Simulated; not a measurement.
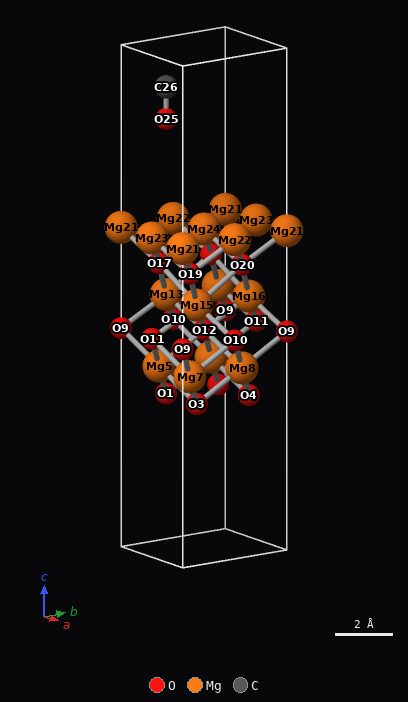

Fig. 1: The input geometry of the first run (ball-and-stick view of the cell of the calculation, with the vacuum cut short, seen slightly off an axis; atoms are numbered from 1 in the order of the input). An atom can appear more than once, as a periodic image.

**Mending a single-point calculation on Mg$_{12}$CO$_{13}$**

System: Mg$_{12}$CO$_{13}$ (slab, 26 atoms in the cell).
Method of the first run: DFT, PBE, dispersion d3bj, plane waves, PAW, PAW set soft_1, no spin polarisation.

The structure derives from an entry of the Crystallography Open Database. The run did not end well. Text and figures count atoms from 1; the logs count them from 0 in places.

Input, the first run:
```yaml
crystal:
  lattice:
    - [5.9515779673, 0.0, 0.0]
    - [-2.9757889837, 5.1542177123, 0.0]
    - [0.0, 0.0, 24.9950473161]
  atoms:
    - { symbol: O, position: [0.1666666667, 0.3333333333, 0.1600317035] }
    - { symbol: O, position: [0.1666666667, 0.8333333333, 0.1600317035] }
    - { symbol: O, position: [0.6666666667, 0.3333333333, 0.1600317035] }
    - { symbol: O, position: [0.6666666667, 0.8333333333, 0.1600317035] }
    - { symbol: Mg, position: [0.3333333333, 0.1666666667, 0.2086357628] }
    - { symbol: Mg, position: [0.3333333333, 0.6666666667, 0.2086357628] }
    - { symbol: Mg, position: [0.8333333333, 0.1666666667, 0.2086357628] }
    - { symbol: Mg, position: [0.8333333333, 0.6666666667, 0.2086357628] }
    - { symbol: O, position: [0.0, 0.0, 0.2572398223] }
    - { symbol: O, position: [0.0, 0.5, 0.2572398223] }
    - { symbol: O, position: [0.5, 0.0, 0.2572398223] }
    - { symbol: O, position: [0.5, 0.5, 0.2572398223] }
    - { symbol: Mg, position: [0.1666666667, 0.3333333333, 0.3020557271] }
    - { symbol: Mg, position: [0.1666666667, 0.8333333333, 0.3020557271] }
    - { symbol: Mg, position: [0.6666666667, 0.3333333333, 0.3020557271] }
    - { symbol: Mg, position: [0.6666666667, 0.8333333333, 0.3020557271] }
    - { symbol: O, position: [0.3333333333, 0.1666666667, 0.3564495782] }
    - { symbol: O, position: [0.3333333333, 0.6666666667, 0.3564495782] }
    - { symbol: O, position: [0.8333333333, 0.1666666667, 0.3564495782] }
    - { symbol: O, position: [0.8333333333, 0.6666666667, 0.3564495782] }
    - { symbol: Mg, position: [0.0, 0.0, 0.4018815083] }
    - { symbol: Mg, position: [0.0, 0.5, 0.4018815083] }
    - { symbol: Mg, position: [0.5, 0.0, 0.4018815083] }
    - { symbol: Mg, position: [0.5, 0.5, 0.4018815083] }
    - { symbol: O, position: [0.1666666667, 0.3333333333, 0.5539116266] }
    - { symbol: C, position: [0.1666666667, 0.3333333333, 0.5999207414] }
basis:
  ecutwfc: 420
kpoints:
  mp_grid: { grid: [6, 6, 1] }
hamiltonian:
  xc: pbe
  pseudopotentials: { kind: paw, paw: { folder: soft_1 } }
  dispersion: d3bj
scf:
  occupations: { method: gaussian, width: 0.05 }
  max_iter: 2
output:
  forces: true
  eigenvalues: true
efield:
  axis: 3
  dipole_correction: true
  ramp_width: 0.04
```

Command:
```bash
dft run input.yaml --threads 2 --pin off --max-ram 6144MiB --backend cpu --events-out ev --progress --plain --runs-dir out
```

Hardware: 2 threads of Intel Xeon @ 2.50GHz (Skylake/Cascade Lake), 32 GiB of memory available, shared host.

Output, shortened to warnings, some set-up lines, iterations and results (the first run):
```
WARN: efield: at this solve's end the planar-averaged density reaches -4.82e-4 e/Å³ inside the ramp window [0.8200, 0.9400] (bound 1e-5 e/Å³); the window's nearer edge stands 5.50 Å from this solve's nearest atom along the axis. Its work functions, free energy, forces, stress, dipole, levels and responses can be off, and this figure does not tell by how much. The cell may have no vacuum along …
Error: did not converge after 2 iterations: dr2 = 3.05e4 (threshold 1.00e-7), under the density mixer `msr1`, which `scf.mixing.algorithm: auto` chose by the deck's other keys (type `scf.mixing.algorithm: msr1` to keep it) — the ungated residual dr2_dipole = 3.34e4 dominates; raise `scf.max_iter`, which need not help a stalled SCF, or adjust the mixing (`scf.mixing`) or, under a smearing, its …
Basis set: ecut = 420 eV, 14903 PW (Γ), exchange–correlation on 80×80×360 points (8 copies of the dense FFT grid, shifted against one another)
Symmetry: 6 space group operations
k-points: 7 of 36 (time reversal used)
[...]
SCF iter   1: F=—  HF=-30762.979781 eV  |F-HF|=—  |Δ(HF+E_count)|=         —  Δρ=1.02e-1  dr2=2.55e2  ethr=3.10e-3  p=0.000 e·Å  D=1.13e-5 V/Å  ΔV_dip=-0.00 eV  …
SCF iter   2: F=—  HF=-31896.642193 eV  |F-HF|=—  |Δ(HF+E_count)|=    1.13e3  Δρ=4.14e-1  dr2=3.05e4  ethr=3.10e-3  p=7.774 e·Å  D=1.83e0 V/Å  ΔV_dip=-45.86 eV  …
preconditioner: auto → LDOS  [metal: Δε(μ)=0.040 eV  Ē_g=11.801 eV  σ=0.050 eV  W_gap=0.40  n_scr=136 (ndim 8)  ℏωp=15.2 eV  f_vac=0.601  D(μ)=9.03/eV (n_scr^D=52)  β→1.0]
WARN: efield: at this solve's end the planar-averaged density reaches -4.82e-4 e/Å³ inside the ramp window [0.8200, 0.9400] (bound 1e-5 e/Å³); the window's nearer edge stands 5.50 Å from this solve's nearest atom along the axis. Its work functions, free energy, forces, stress, dipole, levels and …
[...]
```

What should be changed in this input?

The input was spoiled on purpose: too few SCF iterations. The cap is below what the field needs. The run did not converge: “did not converge after 2 iterations: dr2 = 3.05e4 (threshold 1.00e-7), under the density mixer `msr1`, which `scf.mixing.algorithm: auto` chose by the deck's other keys (type `scf.mixing.algorithm: msr1` to keep it) — the ungated residual dr2_dipole = 3.34e4 dominates …” Its last values are not results. The program warns: the density in the vacuum is higher than it should be, so vacuum levels may be off.

A run of the same system that converges differs from this input as follows (lines with − go, lines with + come):
```diff
-  max_iter: 2
```

Output, shortened to warnings, some set-up lines, iterations and results (the second run):
```
Basis set: ecut = 420 eV, 14903 PW (Γ), exchange–correlation on 80×80×360 points (8 copies of the dense FFT grid, shifted against one another)
Symmetry: 6 space group operations
k-points: 7 of 36 (time reversal used)
[...]
SCF iter   1: F=—  HF=-30762.992158 eV  |F-HF|=—  |Δ(HF+E_count)|=         —  Δρ=1.02e-1  dr2=2.55e2  ethr=3.10e-3  p=0.000 e·Å  D=1.13e-5 V/Å  ΔV_dip=-0.00 eV  …
SCF iter   2: F=—  HF=-31899.270420 eV  |F-HF|=—  |Δ(HF+E_count)|=    1.14e3  Δρ=4.14e-1  dr2=3.05e4  ethr=3.10e-3  p=7.785 e·Å  D=1.84e0 V/Å  ΔV_dip=-45.92 eV  …
SCF iter   3: F=—  HF=-30753.349793 eV  |F-HF|=—  |Δ(HF+E_count)|=    1.15e3  Δρ=8.65e-2  dr2=2.26e2  ethr=3.10e-3  p=0.163 e·Å  D=3.84e-2 V/Å  ΔV_dip=-0.96 eV  …
SCF iter   4: F=—  HF=-30739.708083 eV  |F-HF|=—  |Δ(HF+E_count)|=    1.36e1  Δρ=6.54e-2  dr2=4.35e1  ethr=3.10e-3  p=0.159 e·Å  D=3.76e-2 V/Å  ΔV_dip=-0.94 eV  …
SCF iter   5: F=—  HF=-30746.580634 eV  |F-HF|=—  |Δ(HF+E_count)|=    6.87e0  Δρ=8.98e-2  dr2=4.96e2  ethr=3.10e-3  p=0.590 e·Å  D=1.39e-1 V/Å  ΔV_dip=-3.48 eV  …
[... 12 lines ...]
SCF iter  18: F=—  HF=-30729.733146 eV  |F-HF|=—  |Δ(HF+E_count)|=   1.40e-7  Δρ=1.06e-5  dr2=3.01e-6  ethr=7.01e-9  p=0.924 e·Å  D=2.18e-1 V/Å  ΔV_dip=-5.45 eV  …
SCF iter  19: F=—  HF=-30729.733147 eV  |F-HF|=—  |Δ(HF+E_count)|=   5.26e-7  Δρ=9.34e-6  dr2=9.53e-7  ethr=1.49e-9  p=0.923 e·Å  D=2.18e-1 V/Å  ΔV_dip=-5.45 eV  …
SCF iter  20: F=—  HF=-30729.733147 eV  |F-HF|=—  |Δ(HF+E_count)|=   1.27e-8  Δρ=2.89e-6  dr2=1.13e-7  ethr=4.72e-10  p=0.923 e·Å  D=2.18e-1 V/Å  ΔV_dip=-5.45 eV  …
SCF iter  21: F=-30729.733147 eV  HF=-30729.733147 eV  |F-HF|=7.61e-8  |Δ(HF+E_count)|=   1.26e-7  Δρ=1.47e-6  dr2=4.87e-8  ethr=4.95e-11  p=0.923 e·Å  D=2.18e-1 V/Å  …
SCF 1 converged in 21 iterations: F = -30729.733147 eV  dr2 = 4.87e-8
SCF converged after 21 iterations
Free energy (F): -30729.733147 eV
Harris-Foulkes:  -30729.733147 eV  (|F-HF|=7.61e-8)
Internal energy: -30729.716271 eV  (E = F + TS)
E sigma→0 (E₀):  -30729.724709 eV
Entropy (-TS):   -0.016876 eV (-0.649 meV/atom)
Fermi energy:    -1.288393 eV
Dipole field:    D = 0.218009 V/Å  (p = 0.923763 e·Å, saw-weighted, corrected)
Work function:   Φ+ = 4.6209 eV   Φ− = 10.0700 eV
Levels:          The Fermi level and band energies are counted from a zero that moves with the ramp; work functions are not
--- Per-component energies (eV) ---
  E_band       = -5815.978120
  E_kinetic    = 3131.012116
  E_local      = -242928.206950  (includes V_loc(G=0)·N_el)
  E_nonlocal   = 3045.154414
  E_hartree    = 116795.575130
  E_xc         = -1304.844531
  E_vxc        = -1667.201841  (∫ρ·V_xc dr)
  E_paw        = -5817.188648  (= ΣΔE_a)
  E_vpaw       = -1075.032933  (= ΣTr[D̂ρ^β])
  E_aug_tail   = 0.008915  (compensation charges beyond the density's cutoff)
  E_efield     = 0.100694  (sawtooth field / dipole correction)
  E_vefield    = 87.168579  (∫n·V_field dr)
  E_ewald      = 96353.741037
  E_disp       = -5.068447  (pairwise vdW)
  E_smearing   = -0.016876  (= −TS)
  E_closure    = -0.000000  (closes the sum)
  Σ components = -30729.733147   (vs F -30729.733147, Δ=0.00e0)
--- Forces (eV/Å), atoms counted from 1 ---
  atom   1  O      0.00000000     0.00000000     1.28518594
  atom   2  O      0.00015724     0.00009078     1.28586513
  atom   3  O      0.00000000    -0.00018156     1.28586513
  atom   4  O     -0.00015724     0.00009078     1.28586513
  atom   5  Mg    -0.00047171     0.00027234    -2.72839615
  atom   6  Mg     0.00000000    -0.00054468    -2.72839615
  atom   7  Mg     0.00047171     0.00027234    -2.72839615
  atom   8  Mg    -0.00000000    -0.00000000    -2.72798694
  atom   9  O     -0.00000000     0.00057954     1.47009446
  atom  10  O      0.00050190    -0.00028977     1.47009446
  atom  11  O      0.00000000     0.00000000     1.47209438
  atom  12  O     -0.00050190    -0.00028977     1.47009446
  atom  13  Mg    -0.00000000    -0.00000000    -0.01826042
  atom  14  Mg    -0.00322912    -0.00186433    -0.01644640
  atom  15  Mg    -0.00000000     0.00372867    -0.01644640
  atom  16  Mg     0.00322912    -0.00186433    -0.01644640
  atom  17  O     -0.00631451     0.00364568     0.02410314
  atom  18  O      0.00000000    -0.00729137     0.02410314
  atom  19  O      0.00631451     0.00364568     0.02410314
  atom  20  O     -0.00000000     0.00000000     0.01208257
  atom  21  Mg     0.00000000    -0.02346541    -0.03949501
  atom  22  Mg    -0.02032164     0.01173270    -0.03949501
  atom  23  Mg     0.00000000     0.00000000    -0.02518501
[...]
```

The two runs side by side:

| quantity | the first run | the second run |
| --- | --- | --- |
| outcome | not converged | converged |
| free energy per atom (eV) | – | −1181.9128 |
| gap on the mesh (eV) | – | 0.00 |
| work function (eV) | – | 4.62 |
| largest force (eV/Å) | – | 2.728 |
| SCF iterations | – | 21 |
| irreducible k-points | – | 7 |
| plane waves at Γ | – | 14903 |
| wall time (shared host) | 59 s | 78 s |
